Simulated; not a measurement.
# HfH4O4: molecular dynamics

System: HfH4O4 (Hf(OH)4).
Method: RKS r2SCAN-rvv10/def2-SVP.

The geometry comes from this level: PBE0-D4/def2-SVP. Figures and captions count atoms from 1; the log counts them from 0 in places.

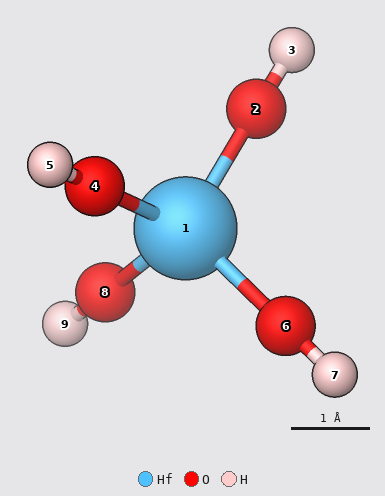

Figure 1. The structure as given in the input (ball-and-stick view, seen at a tilt; atoms are numbered from 1 in the order of the input). Sticks mark near contacts. Bond lengths as drawn: Hf–O 1.93 Å and H–O 0.95 Å.

Input:
```yaml
crystal:
  periodic: [false, false, false]
  atoms:
    - {symbol: Hf, position_ang: [-0.000130, 0.000048, -0.000095]}
    - {symbol: O, position_ang: [-0.435159, 0.159887, 1.874733]}
    - {symbol: H, position_ang: [-0.654291, 0.246572, 2.797890]}
    - {symbol: O, position_ang: [1.899126, 0.251835, -0.243424]}
    - {symbol: H, position_ang: [2.837262, 0.375852, -0.354220]}
    - {symbol: O, position_ang: [-0.962122, 1.343133, -1.000338]}
    - {symbol: H, position_ang: [-1.441159, 1.999345, -1.497992]}
    - {symbol: O, position_ang: [-0.502265, -1.754746, -0.631241]}
    - {symbol: H, position_ang: [-0.741273, -2.621917, -0.945315]}
basis:
  gaussian: {orbitals: def2-SVP}
hamiltonian: {xc: {name: r2SCAN}, dispersion: rvv10}
md: {timestep: 0.5 fs, n_steps: 15, ensemble: nvt_langevin, temperature: 700, initial_velocities: maxwell_boltzmann, friction: 0.01, seed: 121}
scf: {omitted_lower_state_checks: [starts]}
```

Command:
```bash
dft run in.yaml --threads 4 --pin off --events-out ev --progress --plain --max-ram 3916MiB
```

What the program printed:
```
Functional definition: r2SCAN+rVV10
  name "r2SCAN+rVV10"
  cite "Furness, Kaplan, Ning, Perdew & Sun, J. Phys. Chem. Lett. 11, 8208 (2020) doi:10.1021/acs.jpclett.0c02405"
  cite "Furness, Kaplan, Ning, Perdew & Sun, J. Phys. Chem. Lett. 11, 9248 (2020) doi:10.1021/acs.jpclett.0c03077"
  cite "Vydrov & Van Voorhis, J. Chem. Phys. 133, 244103 (2010) doi:10.1063/1.3521275"
  cite "Sabatini, Gorni & de Gironcoli, Phys. Rev. B 87, 041108(R) (2013) doi:10.1103/PhysRevB.87.041108"
  cite "Ning et al., Phys. Rev. B 106, 075422 (2022) doi:10.1103/PhysRevB.106.075422"
  parent "r2scan"
  parameter k0 = 0.174
  parameter k1 = 0.065
  parameter a1 = 4.9479
  exchange = r2scan_x(k0 = k0, k1 = k1, a1 = a1)
  correlation = r2scan_c + rvv10(11.95, 0.0093)
these checks for a lower state are left out or cut short: starts
1118 factors; their error is unknown
mean field evaluation 1: about -9535.0918 eV, gradient 1.1e2 eV
mean field evaluation 2: about -9452.9179 eV, gradient 2.3e2 eV
mean field evaluation 4: about -9555.2313 eV, gradient 7.3e0 eV
mean field evaluation 8: about -9555.2968 eV, gradient 7.8e-2 eV
mean field evaluation 16: about -9555.2968 eV, gradient 2.8e-6 eV
mean field -9555.29676597 eV, -351.1506793365 hartree, gradient 2.8e-6 eV, S^2 0.000000; 0 other end points of the search recorded, 0 dependent functions left out
the calculation of the forces begins
reference -9555.29679540 eV, -351.1506804182 hartree; 24, 24 occupied and 84, 84 virtual orbitals, 1118 factors
md step     0: t =     0.00 fs  T =   622.2 K  F+E_penalty+E_count = -9555.29676597 eV  E_kin = 0.723856 eV  (25 SCF iters)
these checks for a lower state are left out or cut short: starts, cluster_reference, orbital_swaps, neighbouring_geometries, increment
1118 factors; their error is unknown
mean field -9555.28109773 eV, -351.1501035395 hartree, gradient 1.7e-5 eV, S^2 0.000000; 0 other end points of the search recorded, 0 dependent functions left out
[... from here on the field's lines of each further geometry are left out, up to the last ...]
md step     1: t =     0.50 fs  T =   623.3 K  F+E_penalty+E_count = -9555.28109773 eV  E_kin = 0.725073 eV  (29 SCF iters)
md step     2: t =     1.00 fs  T =   618.7 K  F+E_penalty+E_count = -9555.24912023 eV  E_kin = 0.719790 eV  (29 SCF iters)
md step     3: t =     1.50 fs  T =   649.1 K  F+E_penalty+E_count = -9555.21973081 eV  E_kin = 0.755165 eV  (29 SCF iters)
md step     4: t =     2.00 fs  T =   631.0 K  F+E_penalty+E_count = -9555.20672012 eV  E_kin = 0.734053 eV  (28 SCF iters)
md step     5: t =     2.50 fs  T =   614.8 K  F+E_penalty+E_count = -9555.21040374 eV  E_kin = 0.715267 eV  (29 SCF iters)
md step     6: t =     3.00 fs  T =   606.7 K  F+E_penalty+E_count = -9555.22415879 eV  E_kin = 0.705767 eV  (30 SCF iters)
md step     7: t =     3.50 fs  T =   659.5 K  F+E_penalty+E_count = -9555.24019257 eV  E_kin = 0.767223 eV  (30 SCF iters)
md step     8: t =     4.00 fs  T =   661.0 K  F+E_penalty+E_count = -9555.24677010 eV  E_kin = 0.768984 eV  (29 SCF iters)
md step     9: t =     4.50 fs  T =   658.5 K  F+E_penalty+E_count = -9555.23697087 eV  E_kin = 0.766063 eV  (29 SCF iters)
md step    10: t =     5.00 fs  T =   684.7 K  F+E_penalty+E_count = -9555.21213014 eV  E_kin = 0.796581 eV  (29 SCF iters)
md step    11: t =     5.50 fs  T =   664.3 K  F+E_penalty+E_count = -9555.17707089 eV  E_kin = 0.772864 eV  (29 SCF iters)
md step    12: t =     6.00 fs  T =   670.4 K  F+E_penalty+E_count = -9555.14336331 eV  E_kin = 0.779856 eV  (29 SCF iters)
md step    13: t =     6.50 fs  T =   650.7 K  F+E_penalty+E_count = -9555.12594422 eV  E_kin = 0.757021 eV  (29 SCF iters)
md step    14: t =     7.00 fs  T =   664.2 K  F+E_penalty+E_count = -9555.13277249 eV  E_kin = 0.772715 eV  (29 SCF iters)
the calculation of the forces begins
reference -9555.15749843 eV, -351.1455613491 hartree; 24, 24 occupied and 84, 84 virtual orbitals, 1118 factors
these checks for a lower state are left out or cut short: starts
1118 factors; their error is unknown
mean field -9555.15746888 eV, -351.1455602631 hartree, gradient 2.1e-5 eV, S^2 0.000000; 0 other end points of the search recorded, 0 dependent functions left out
the calculation of the forces begins
reference -9555.15749843 eV, -351.1455613491 hartree; 24, 24 occupied and 84, 84 virtual orbitals, 1118 factors
md step    15: t =     7.50 fs  T =   705.8 K  F+E_penalty+E_count = -9555.15746888 eV  E_kin = 0.821131 eV  (13 SCF iters)
```

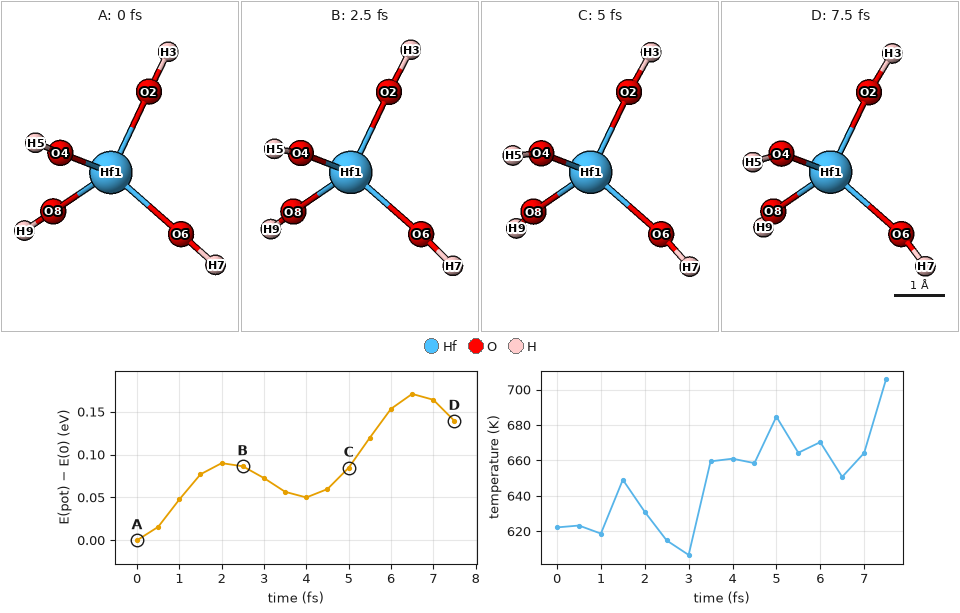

Figure 2. Frames of the molecular dynamics (ball-and-stick, seen at a tilt) above the curves, on which the letters mark them. The trajectory kept here has 16 frames over 7.5 fs. The temperature starts at 622 K, ranges from 607 to 706 K and averages 670 K over the second half. The potential energy ends 0.139 eV above its first value. After an unweighted best fit of the last frame on the first, the root-mean-square displacement is 0.19 Å.

```
Total energy: -9555.15749843 eV, -351.1455613491 hartree
Atom 0 at     0.009261     0.000181     0.001006 Å, force    -1.797382    -0.394867     0.622348 eV/Å
Atom 1 at    -0.499303     0.076598     1.876799 Å, force     0.403632    -0.463466    -1.918361 eV/Å
Atom 2 at    -0.634677     0.341478     2.751319 Å, force    -0.306867     0.554742     1.944113 eV/Å
Atom 3 at     1.860746     0.264303    -0.237987 Å, force     2.232764     0.313454    -0.700484 eV/Å
Atom 4 at     2.705769     0.323891    -0.709283 Å, force    -0.463933    -0.056669     0.411019 eV/Å
Atom 5 at    -0.995226     1.338414    -0.969834 Å, force    -0.044114     0.499490    -0.414850 eV/Å
Atom 6 at    -1.127780     2.050052    -1.605240 Å, force    -0.035508    -0.224786     0.218515 eV/Å
Atom 7 at    -0.499579    -1.744270    -0.671549 Å, force    -0.556864    -0.830658    -0.251766 eV/Å
Atom 8 at    -1.127699    -2.477511    -0.797386 Å, force     0.568272     0.602760     0.089466 eV/Å
Dipole moment:     0.095829     0.146601    -0.147336 e Å
Checks for a lower state left out: starts
```

Trajectory as extended XYZ (Å, eV, eV/Å), 16 frames, from step=0 to step=15:
```
9
Properties=species:S:1:pos:R:3:forces:R:3 step=0 time_fs=0.0 energy=-9555.29677 temperature=622.2
Hf   -0.0001    0.0000   -0.0001    0.0001  -0.0002   0.0002
O    -0.4352    0.1599    1.8747    0.0002  -0.0013  -0.0018
H    -0.6543    0.2466    2.7979   -0.0370   0.0130   0.1567
O     1.8991    0.2518   -0.2434   -0.0020   0.0007  -0.0005
H     2.8373    0.3759   -0.3542    0.1586   0.0218  -0.0203
O    -0.9621    1.3431   -1.0003    0.0019  -0.0008   0.0005
H    -1.4412    1.9993   -1.4980   -0.0800   0.1122  -0.0842
O    -0.5023   -1.7547   -0.6312   -0.0001   0.0014   0.0016
H    -0.7413   -2.6219   -0.9453   -0.0418  -0.1470  -0.0521
9
Properties=species:S:1:pos:R:3:forces:R:3 step=1 time_fs=0.5 energy=-9555.28110 temperature=623.3
Hf    0.0008    0.0002    0.0000   -0.1221  -0.0173   0.0125
O    -0.4386    0.1554    1.8738   -0.1954   0.0924   0.8811
H    -0.6558    0.2534    2.8135    0.1659  -0.0767  -0.7189
O     1.8967    0.2533   -0.2426   -0.6818  -0.0819   0.0944
H     2.8201    0.3688   -0.3721    0.9389   0.1175  -0.1288
O    -0.9652    1.3426   -0.9977    0.0292  -0.0253   0.0179
H    -1.4236    2.0050   -1.5052   -0.0990   0.1387  -0.1036
O    -0.5018   -1.7536   -0.6342    0.1197   0.3644   0.1243
H    -0.7665   -2.6111   -0.9332   -0.1554  -0.5118  -0.1788
9
Properties=species:S:1:pos:R:3:forces:R:3 step=2 time_fs=1.0 energy=-9555.24912 temperature=618.7
Hf    0.0017    0.0003    0.0000   -0.2437  -0.0352   0.0362
O    -0.4419    0.1511    1.8731   -0.3413   0.1818   1.5786
H    -0.6575    0.2602    2.8273    0.3195  -0.1628  -1.4143
O     1.8942    0.2550   -0.2418   -1.1151  -0.1248   0.1848
H     2.8067    0.3626   -0.3926    1.4761   0.1736  -0.2348
O    -0.9685    1.3416   -0.9951    0.0324  -0.0167   0.0104
H    -1.4057    2.0106   -1.5127   -0.0971   0.1362  -0.1012
O    -0.5014   -1.7525   -0.6370    0.2330   0.6366   0.2059
H    -0.7927   -2.6011   -0.9203   -0.2637  -0.7887  -0.2656
9
Properties=species:S:1:pos:R:3:forces:R:3 step=3 time_fs=1.5 energy=-9555.21973 temperature=649.1
Hf    0.0024    0.0004    0.0002   -0.3732  -0.0510   0.0712
O    -0.4453    0.1465    1.8729   -0.4396   0.2613   2.0738
H    -0.6595    0.2671    2.8380    0.4255  -0.2395  -1.9127
O     1.8911    0.2563   -0.2410   -1.1919  -0.1207   0.2362
H     2.7971    0.3574   -0.4153    1.6692   0.1849  -0.3042
O    -0.9717    1.3406   -0.9926    0.0100   0.0323  -0.0280
H    -1.3875    2.0164   -1.5210   -0.0718   0.0956  -0.0693
O    -0.5009   -1.7513   -0.6399    0.3058   0.7483   0.2266
H    -0.8205   -2.5925   -0.9069   -0.3340  -0.9112  -0.2937
9
Properties=species:S:1:pos:R:3:forces:R:3 step=4 time_fs=2.0 energy=-9555.20672 temperature=631.0
Hf    0.0031    0.0004    0.0003   -0.5184  -0.0596   0.1071
O    -0.4488    0.1413    1.8731   -0.4858   0.3227   2.3371
H    -0.6615    0.2738    2.8440    0.4802  -0.2977  -2.1828
O     1.8876    0.2574   -0.2404   -0.9203  -0.0760   0.2235
H     2.7915    0.3515   -0.4395    1.5257   0.1569  -0.3108
O    -0.9748    1.3400   -0.9905   -0.0225   0.1035  -0.0839
H    -1.3688    2.0219   -1.5306   -0.0327   0.0266  -0.0144
O    -0.5005   -1.7500   -0.6429    0.3014   0.6507   0.1795
H    -0.8491   -2.5862   -0.8942   -0.3277  -0.8271  -0.2553
9
Properties=species:S:1:pos:R:3:forces:R:3 step=5 time_fs=2.5 energy=-9555.21040 temperature=614.8
Hf    0.0038    0.0003    0.0004   -0.6643  -0.0573   0.1490
O    -0.4526    0.1359    1.8734   -0.4827   0.3619   2.3813
H    -0.6624    0.2809    2.8447    0.4861  -0.3334  -2.2366
O     1.8840    0.2583   -0.2398   -0.4266  -0.0123   0.1485
H     2.7884    0.3464   -0.4645    1.1630   0.1102  -0.2554
O    -0.9773    1.3395   -0.9890   -0.0626   0.1967  -0.1578
H    -1.3496    2.0278   -1.5405    0.0138  -0.0651   0.0596
O    -0.5006   -1.7483   -0.6457    0.1990   0.3451   0.0753
H    -0.8774   -2.5820   -0.8837   -0.2258  -0.5457  -0.1639
9
Properties=species:S:1:pos:R:3:forces:R:3 step=6 time_fs=3.0 energy=-9555.22416 temperature=606.7
Hf    0.0043    0.0001    0.0007   -0.8009  -0.0533   0.1948
O    -0.4566    0.1305    1.8739   -0.4286   0.3685   2.2022
H    -0.6610    0.2875    2.8402    0.4407  -0.3360  -2.0672
O     1.8805    0.2588   -0.2391    0.1692   0.0554   0.0250
H     2.7865    0.3440   -0.4901    0.6944   0.0598  -0.1507
O    -0.9793    1.3389   -0.9876   -0.1057   0.3073  -0.2456
H    -1.3293    2.0341   -1.5497    0.0602  -0.1704   0.1455
O    -0.5006   -1.7464   -0.6484    0.0275  -0.0656  -0.0498
H    -0.9051   -2.5788   -0.8747   -0.0568  -0.1657  -0.0542
9
Properties=species:S:1:pos:R:3:forces:R:3 step=7 time_fs=3.5 energy=-9555.24019 temperature=659.5
Hf    0.0049   -0.0001    0.0009   -0.9296  -0.0541   0.2405
O    -0.4610    0.1250    1.8746   -0.3212   0.3269   1.7676
H    -0.6578    0.2925    2.8300    0.3417  -0.2896  -1.6413
O     1.8772    0.2593   -0.2384    0.8268   0.1262  -0.1440
H     2.7856    0.3425   -0.5164    0.1596   0.0064   0.0008
O    -0.9809    1.3385   -0.9862   -0.1501   0.4344  -0.3473
H    -1.3080    2.0407   -1.5586    0.1049  -0.2889   0.2433
O    -0.5005   -1.7446   -0.6514   -0.1825  -0.5018  -0.1716
H    -0.9323   -2.5761   -0.8665    0.1504   0.2403   0.0522
9
Properties=species:S:1:pos:R:3:forces:R:3 step=8 time_fs=4.0 energy=-9555.24677 temperature=661.0
Hf    0.0053   -0.0003    0.0010   -1.0581  -0.0573   0.2923
O    -0.4656    0.1194    1.8755   -0.1655   0.2296   1.0766
H    -0.6535    0.2972    2.8154    0.1966  -0.1878  -0.9686
O     1.8740    0.2601   -0.2378    1.4378   0.1896  -0.3292
H     2.7842    0.3405   -0.5425   -0.3331  -0.0402   0.1688
O    -0.9825    1.3383   -0.9849   -0.1834   0.5545  -0.4462
H    -1.2862    2.0464   -1.5679    0.1392  -0.4024   0.3394
O    -0.5002   -1.7431   -0.6547   -0.3944  -0.8892  -0.2708
H    -0.9592   -2.5725   -0.8586    0.3610   0.6032   0.1378
9
Properties=species:S:1:pos:R:3:forces:R:3 step=9 time_fs=4.5 energy=-9555.23697 temperature=658.5
Hf    0.0057   -0.0005    0.0011   -1.1838  -0.0754   0.3489
O    -0.4705    0.1141    1.8765    0.0145   0.0840   0.2244
H    -0.6492    0.3021    2.7992    0.0294  -0.0375  -0.1420
O     1.8710    0.2613   -0.2372    1.8812   0.2349  -0.4854
H     2.7801    0.3384   -0.5678   -0.6659  -0.0695   0.3080
O    -0.9840    1.3382   -0.9835   -0.2128   0.6836  -0.5546
H    -1.2639    2.0520   -1.5769    0.1680  -0.5230   0.4431
O    -0.5000   -1.7422   -0.6578   -0.5761  -1.1743  -0.3362
H    -0.9860   -2.5670   -0.8504    0.5454   0.8772   0.1938
9
Properties=species:S:1:pos:R:3:forces:R:3 step=10 time_fs=5.0 energy=-9555.21213 temperature=684.7
Hf    0.0062   -0.0006    0.0010   -1.3127  -0.1113   0.4103
O    -0.4756    0.1087    1.8773    0.2026  -0.1045  -0.7187
H    -0.6456    0.3068    2.7825   -0.1454   0.1566   0.7765
O     1.8682    0.2625   -0.2366    2.1491   0.2637  -0.5960
H     2.7720    0.3357   -0.5928   -0.8191  -0.0813   0.3996
O    -0.9856    1.3380   -0.9816   -0.2248   0.7841  -0.6417
H    -1.2416    2.0559   -1.5847    0.1755  -0.6079   0.5196
O    -0.4998   -1.7416   -0.6609   -0.7286  -1.3750  -0.3755
H    -1.0123   -2.5597   -0.8415    0.7035   1.0755   0.2260
9
Properties=species:S:1:pos:R:3:forces:R:3 step=11 time_fs=5.5 energy=-9555.17707 temperature=664.3
Hf    0.0067   -0.0006    0.0009   -1.4456  -0.1558   0.4757
O    -0.4807    0.1029    1.8780    0.3834  -0.3230  -1.6764
H    -0.6425    0.3113    2.7668   -0.3121   0.3814   1.7073
O     1.8656    0.2633   -0.2361    2.3176   0.2836  -0.6773
H     2.7615    0.3320   -0.6172   -0.8718  -0.0832   0.4602
O    -0.9875    1.3380   -0.9795   -0.2001   0.7939  -0.6549
H    -1.2189    2.0575   -1.5905    0.1469  -0.6014   0.5206
O    -0.4995   -1.7414   -0.6639   -0.8433  -1.4882  -0.3924
H    -1.0377   -2.5501   -0.8326    0.8250   1.1928   0.2372
9
Properties=species:S:1:pos:R:3:forces:R:3 step=12 time_fs=6.0 energy=-9555.14336 temperature=670.4
Hf    0.0073   -0.0004    0.0008   -1.5681  -0.2187   0.5341
O    -0.4856    0.0968    1.8784    0.5142  -0.5201  -2.4219
H    -0.6395    0.3167    2.7547   -0.4308   0.5863   2.4341
O     1.8634    0.2639   -0.2360    2.4094   0.2982  -0.7315
H     2.7495    0.3284   -0.6407   -0.8550  -0.0800   0.4936
O    -0.9895    1.3379   -0.9771   -0.1651   0.7657  -0.6343
H    -1.1954    2.0581   -1.5946    0.1045  -0.5509   0.4836
O    -0.4993   -1.7418   -0.6665   -0.8950  -1.4844  -0.3860
H    -1.0623   -2.5370   -0.8251    0.8859   1.2039   0.2283
9
Properties=species:S:1:pos:R:3:forces:R:3 step=13 time_fs=6.5 energy=-9555.12594 temperature=650.7
Hf    0.0080   -0.0002    0.0008   -1.6692  -0.2844   0.5762
O    -0.4903    0.0903    1.8783    0.5626  -0.6375  -2.7594
H    -0.6368    0.3236    2.7476   -0.4712   0.7126   2.7665
O     1.8618    0.2642   -0.2364    2.4110   0.3083  -0.7500
H     2.7357    0.3264   -0.6639   -0.7648  -0.0741   0.4927
O    -0.9917    1.3377   -0.9746   -0.1352   0.7435  -0.6197
H    -1.1723    2.0572   -1.5994    0.0671  -0.5063   0.4527
O    -0.4992   -1.7424   -0.6685   -0.8643  -1.3587  -0.3566
H    -1.0855   -2.5201   -0.8173    0.8640   1.0965   0.1978
9
Properties=species:S:1:pos:R:3:forces:R:3 step=14 time_fs=7.0 energy=-9555.13277 temperature=664.2
Hf    0.0086    0.0000    0.0009   -1.7443  -0.3399   0.6040
O    -0.4949    0.0836    1.8777    0.5196  -0.6238  -2.5799
H    -0.6349    0.3317    2.7465   -0.4242   0.7074   2.5934
O     1.8609    0.2644   -0.2370    2.3532   0.3136  -0.7418
H     2.7212    0.3251   -0.6866   -0.6360  -0.0667   0.4673
O    -0.9936    1.3380   -0.9722   -0.0968   0.6719  -0.5627
H    -1.1497    2.0549   -1.6033    0.0227  -0.4155   0.3810
O    -0.4994   -1.7432   -0.6701   -0.7513  -1.1352  -0.3102
H    -1.1073   -2.5000   -0.8078    0.7570   0.8882   0.1488
9
Properties=species:S:1:pos:R:3:forces:R:3 step=15 time_fs=7.5 energy=-9555.15747 temperature=705.8
Hf    0.0093    0.0002    0.0010   -1.7974  -0.3949   0.6223
O    -0.4993    0.0766    1.8768    0.4036  -0.4635  -1.9184
H    -0.6347    0.3415    2.7513   -0.3069   0.5547   1.9441
O     1.8607    0.2643   -0.2380    2.2328   0.3135  -0.7005
H     2.7058    0.3239   -0.7093   -0.4639  -0.0567   0.4110
O    -0.9952    1.3384   -0.9698   -0.0441   0.4995  -0.4148
H    -1.1278    2.0501   -1.6052   -0.0355  -0.2248   0.2185
O    -0.4996   -1.7443   -0.6715   -0.5569  -0.8307  -0.2518
H    -1.1277   -2.4775   -0.7974    0.5683   0.6028   0.0895
```

Results in brief:

| quantity | value |
| --- | --- |
| outcome | finished |
| mean temperature over the second half | 670 K |
| trajectory | 15 steps, 7.5 fs |
| ensemble | nvt_langevin |
| temperature in the input | 700 K |
| time step | 0.5 fs |
| potential energy (last step) | −9555.1575 eV |
| SCF solution under orbital rotations (last step) | stable |
| largest force (length of the vector) (last step) | 2.361 eV/Å |
| dipole moment (last step) | 1.10 D |
| hardware | 4 threads of Arm Neoverse V2, 23 GiB of memory available, shared host |
| wall time | 66 s (CPU time 4.3 min) |
| peak memory | 0.2 GiB |

So short a trajectory is not equilibrated. The logged temperature at the start can lie below the typed one, since it is counted over all degrees of freedom.
